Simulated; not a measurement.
# Charge state 0 of V_Al in AlN (P6_3mc), part 2 of 2

Wanted: the geometry of V_Al at charge 0 in AlN (P6_3mc), and the states that it brings. We take a cell of 72 host atoms with 1 Al taken out.

Plane-wave PAW DFT, r2SCAN; relaxation and single points of a defect supercell.

So far: Starting point; Relaxing the atoms, r2SCAN.

## 3. Single point

Level of this step: plane-wave PAW DFT, r2SCAN; single point of a neutral defect supercell on the structure relaxed with r2SCAN; PAW set soft_1.

The relaxed structure is kept and the sampling changed to a 2×2×2 shifted mesh. This run also reports how far each state near the gap is spread, and the spin density at the nuclei.

The sampling is now a 2×2×2 shifted mesh.

Input file q0_M1.point/input.yaml:

```yaml
crystal:
  checkpoint: "../q0_M1.relax.run"
  host: checkpoint
basis:
  ecutwfc: 500
  xc_grid: 2
hamiltonian:
  xc: r2scan
  pseudopotentials: { kind: paw, paw: { folder: soft_1 } }
kpoints:
  mp_grid: { grid: [2, 2, 2], shift: [0.5, 0.5, 0.5] }
magnetization:
  spin_polarized: true
  initial_magnetization: 1
  spin_locking: { lock_magnetization: hard }
scf:
  occupations: { method: fermi_dirac, width: 0.01 }
  max_iter: 100
output:
  forces: true
  eigenvalues: true
  charged_corrections:
    epsilon: [4.49, 4.49, 4.72]
    static_epsilon: [8.15, 8.15, 9.65]
    defect_position: [0.444444, 0.555556, 0.499602]
  eigenstates: { localisation: true }
  populations: true
  efg: {}
checkpoint:
  read: "../q0_M1.relax.run"
  write: "../q0_M1.point.run"
  compress: false
  write_wavefunctions: false
  write_every: 100000
```

Launch:

```bash
$ dft run input.yaml --threads 4 --pin off --max-ram 15073MiB --backend cpu --events-out ev --progress --plain --runs-dir out
```

Numbers of over 12 decimals in the logs are rounded to 6 here.

Output:

```text
[...]
crystal.checkpoint: the structure is that of <dir>, a `relax` run, at its step 7: its result, under r2scan at a charge of 0 e; 71 atoms read, 0 with a starting moment; crystal.structure_sha256 for this input is
[...]
Crystal: 71 atoms, lattice volume = 748.907 Å³
Basis set: ecut = 500 eV, 18913 PW (Γ), exchange–correlation on 144×144×150 points (8 copies of the dense FFT grid, shifted against one another)
Bands: 214, of which v1, the nominal top of the filled ones, is band 143 counted from 1 (142 counted from 0)
Symmetry: 1 space group operations
[...]
k-points: 4 of 8 (time reversal used)
[...]
Stability of the state it starts from, as read at its close in the collinear treatment: not read, because the mixer in use, unlike msr1, does not test its closes by its own steps (another_mixer); its run was given moments
Starting moments: Σ|m| = 1 μB on 71 of 71 sites; this step starts from the density that it was given
[...]
SCF iter  12: F=-32875.402275 eV  HF=-32875.402275 eV  |F-HF|=1.54e-8  |Δ(HF+E_count)|=   7.42e-8  Δρ=1.75e-6 (↑1.61e-6 ↓1.75e-6)  dr2=3.53e-8  dr2_τ=6.35e-10  dr2_m=2.28e-9  M=1.000 μB ∫|m|=3.144 μB  ethr=3.51e-11  ⟨swp⟩=7.1  Hψ=6054  notcnv=0
SCF 1 converged in 12 iterations: F = -32875.402275 eV  dr2 = 3.53e-8
[...]
this state was not tested for a lower state beside it, because the mixer in use, unlike msr1, does not test its closes by its own steps (another_mixer; see scf.mixing.algorithm and scf.lower_state_search)
SCF converged after 12 iterations
Magnetization: 1.0000 μB (143.0000 up, 142.0000 down)
Absolute magnetization: 3.1503 μB (∫|ρ↑−ρ↓|, with the PAW one-centre terms)
[...]
Per-site moments (μB) at R_I (Å): [(-1.692133446377869e-5, 0.777019), (-0.00274135, 0.762003), (-0.000151254, 0.774690), [... 68 left out ...]
Free energy (F): -32875.402275 eV
[...]
Internal energy: -32875.402275 eV  (E = F + TS)
E sigma→0 (E₀):  -32875.402275 eV
Fermi energy:    7.549079 (↑ 7.293044, ↓ 7.549079) eV
[...]
--- Forces (eV/Å), atoms counted from 1 ---
  atom   1  Al     0.02489737    -0.01800869    -0.02885429
  atom   2  Al     0.06424696    -0.00352183     0.04060722
  [... 6 atoms left out ...]
  atom   9  Al     0.01812875    -0.01156768    -0.05235572
  [... 1 atom left out ...]
  atom  11  N      0.00449927    -0.00350476     0.00027205
  [... 1 atom left out ...]
  atom  13  Al     0.04098363    -0.00082733     0.00797568
  [... 19 atoms left out ...]
  atom  33  Al     0.02723248    -0.01589463    -0.03349247
  atom  34  N      0.06374990    -0.03771329     0.02499505
  atom  35  N     -0.04023514     0.01704256     0.01695270
  atom  36  Al     0.01403613    -0.00356864    -0.02551225
  [... 2 atoms left out ...]
  atom  39  N     -0.01795481     0.01102368     0.06370217
  [... 2 atoms left out ...]
  atom  42  N     -0.01356314    -0.00400868    -0.03951461
  [... 1 atom left out ...]
  atom  44  Al     0.02423814    -0.03455790    -0.01672358
  [... 27 atoms left out ...]
  max |Σ_I F_I| component: 2.09e-2 eV/Å
--- PAW observables at the nuclei: V_zz in 10²¹ V/m², potentials from the cell's mean, atoms counted from 1 ---
  [... 16 lines on atoms farther from the defect left out ...]
  atom   9  Al V_zz =    -0.686255   η = 0.6319   by run symmetry: allowed
            electrostatic potential = -1230.643384 V   contact ρ = 10108.187352 e/Å³   contact ρ_s (e/Å³): all electrons -0.115545, valence -0.112047
  [... 2 lines on atoms farther from the defect left out ...]
  atom  11  N  V_zz =    +7.661662   η = 0.0447   by run symmetry: allowed
[...]
atom  13  Al V_zz =    +1.284548   η = 0.6896   by run symmetry: allowed
[...]
atom  33  Al V_zz =    -0.736920   η = 0.5717   by run symmetry: allowed
[...]
atom  34  N  V_zz =    +7.863295   η = 0.0404   by run symmetry: allowed
[...]
atom  35  N  V_zz =    +0.189178   η = 0.1301   by run symmetry: allowed
[...]
atom  36  Al V_zz =    +1.234797   η = 0.7924   by run symmetry: allowed
[...]
atom  39  N  V_zz =    +6.319251   η = 0.0078   by run symmetry: allowed
[...]
atom  42  N  V_zz =   +10.509451   η = 0.0310   by run symmetry: allowed
[...]
atom  44  Al V_zz =    +1.114351   η = 0.7167   by run symmetry: allowed
[...]
--- Band table (eV; the first three rows and the last of 8) ---
[...]
[... further k-points left out ...]
--- Löwdin populations: 71 sites ---
  site symbol       q [e]    m [muB]
     0     Al      1.8634    -0.0003
     1     Al      1.8611    -0.0197
  [... 6 atoms left out ...]
     8     Al      1.8603    -0.0123
  [... 1 atom left out ...]
    10      N      5.8349     0.6380
  [... 1 atom left out ...]
    12     Al      1.8618    -0.0178
  [... 19 atoms left out ...]
    32     Al      1.8607    -0.0125
    33      N      5.8265     0.6540
    34      N      6.0655    -0.0012
    35     Al      1.8620    -0.0176
  [... 2 atoms left out ...]
    38      N      5.8784     0.5289
  [... 2 atoms left out ...]
    41      N      5.7281    -0.8664
  [... 1 atom left out ...]
    43     Al      1.8619    -0.0107
  [... 27 atoms left out ...]
  spilling = 0.008413 (of n_electrons = 285.000000)
```

It took 2.8 min on 4 threads of Arm Neoverse V2, shared host; peak memory 4.5 GiB; 11 min of CPU time.

Reading the cycles: dr2 is the Hartree energy of the density residual (eV), the measure of convergence; HF is the Harris–Foulkes estimate of the energy, which meets the free energy F at convergence.

Under r2SCAN at a 2×2×2 shifted mesh the largest force component on this structure is 0.07 eV/Å.

From eigenstates.tsv, first k-point; energies on the run's zero. The participation number counts the atoms that a state is spread over, of 71; bands count from 0.

```tsv
spin	band	energy (eV)	occupation	participation	largest share on	share
down	136	6.095	1.00	40.0	N11	0.06
down	137	6.212	1.00	40.5	N34	0.04
down	138	6.232	1.00	40.9	N16	0.04
down	139	6.285	1.00	37.4	N28	0.05
down	140	6.378	1.00	42.4	N11	0.04
down	141	7.128	1.00	7.2	N39	0.23
down	142	7.924	0.00	5.4	N39	0.29
down	143	8.145	0.00	4.9	N34	0.35
down	144	12.665	0.00	67.2	Al18	0.02
down	145	12.727	0.00	63.6	Al29	0.03
down	146	12.848	0.00	66.1	N71	0.02
up	137	6.091	1.00	35.9	N34	0.07
up	138	6.146	1.00	26.3	N11	0.13
up	139	6.240	1.00	41.5	N34	0.05
up	140	6.284	1.00	38.8	N12	0.05
up	141	6.349	1.00	36.6	N11	0.06
up	142	6.483	1.00	12.3	N39	0.24
up	143	8.079	0.00	2.1	N42	0.69
up	144	12.665	0.00	66.0	Al18	0.03
up	145	12.722	0.00	62.4	Al29	0.03
up	146	12.840	0.00	65.8	N4	0.02
up	147	12.902	0.00	60.5	Al18	0.03
```

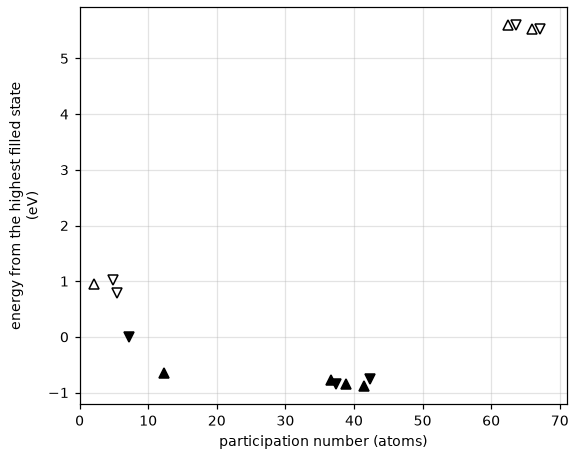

States next to the filling edge at the first k-point: energy against spread. Filled marks are occupied, open marks empty; triangles up and down are the spins.

Under r2SCAN at the first k-point of a 2×2×2 shifted mesh, the highest filled state is spin down, spread over 7 of 71 atoms, and the lowest empty one, 0.80 eV above it, is spin down, spread over 5 of 71 atoms.

Valence electrons by atom (Löwdin), nearest atoms first, with the excess over far atoms of the same element, which can also hold differences between inequivalent host sites (the log counts sites from 0):

```tsv
atom	distance from the centre (Å)	electrons	excess
N39	2.06	5.878	-0.187
N34	2.06	5.827	-0.239
N11	2.07	5.835	-0.230
N42	2.14	5.728	-0.337
Al44	3.07	1.862	-0.001
Al36	3.07	1.862	-0.001
Al13	3.07	1.862	-0.001
Al9	3.07	1.860	-0.002
```

The largest moments in the atoms' spheres: N42 -0.57, N34 0.44, N11 0.43, N39 0.36, N58 0.06, N46 0.03 μB.

From the caveats of place-levels on the r2SCAN run of this state at a 2×2×2 shifted mesh, each cut to its opening words:

- charge 0 (1 μB): flagged: stability check not made

## 4. Summary of results

```yaml
charge: 0
total_moment: 1.00 μB, locked in the input
energy_over_the_lowest_state_of_this_charge_uncorrected: 0.12 eV
energy_gained_in_the_first_finished_relaxation_of_this_state_as_set_up: 2.59 eV, from the randomly displaced start
largest_displacement_from_the_ideal_sites: 0.26 Å
atoms_nearest_to_the_centre: N 2.06, N 2.06, N 2.07, N 2.14, Al 3.07, Al 3.07, Al 3.07, Al 3.07, Al 3.07, N 3.09, Al 3.11, Al 3.11, Al 3.11, Al 3.11 Å
highest_filled_state_at_the_first_k_point: spin down, spread over 7 of 71 atoms
lowest_empty_state_at_the_first_k_point: 0.80 eV above it, spin down, spread over 5 of 71 atoms
largest_moment_in_an_atom_s_sphere: -0.57 μB on N42
```

What this shows: With three holes on this vacancy, spin 3/2 (3 μB) is the likely ground state, so this state at a lower moment may be an excited one. place-levels (r2SCAN) holds charge 0 at 3 μB (lowest) and 1 μB (0.12 eV over the lowest), and puts (+1/0) at 0.30 eV and (0/−1) at 1.44 eV above the valence top, with a gap of 4.88 eV. At charge 0 the cell relaxes by 2.59 eV from its start (a figure that depends in part on that start) in its first finished relaxation; after the last one (r2SCAN) atoms stand up to 0.26 Å from the ideal sites; at the first k-point the highest filled state is spread over 7 of 71 atoms and the lowest empty one lies 0.80 eV above it. Another run of this charge, with another spin or start, lies 0.12 eV lower under r2SCAN at a 2×2×2 shifted mesh, a margin that sampling or further relaxation can turn. The energy fell by 2.590 eV from the randomly displaced start; against the sites as typed, N42 ends farthest off, by 0.26 Å, once the mean shift is taken out. Keep in mind: r2SCAN makes the gap too small and tends to spread out bound carriers.

[Logs are printed without paths, hosts, clocks, repeated set-up lines and the standing remarks that a program may print on its own settings, such as how far it seeks lower states.]

[Hosts, paths, dates, database ids (printed as entryN), source tags and the programs' standing remarks are cut or masked in the printed files.]

[A defect's name tells the site on which it was built; relaxed atoms can leave that site.]

[For some hosts the program warned that the k-mesh of the response run may be too coarse for force constants and the static dielectric constant; such warnings are not shown here.]
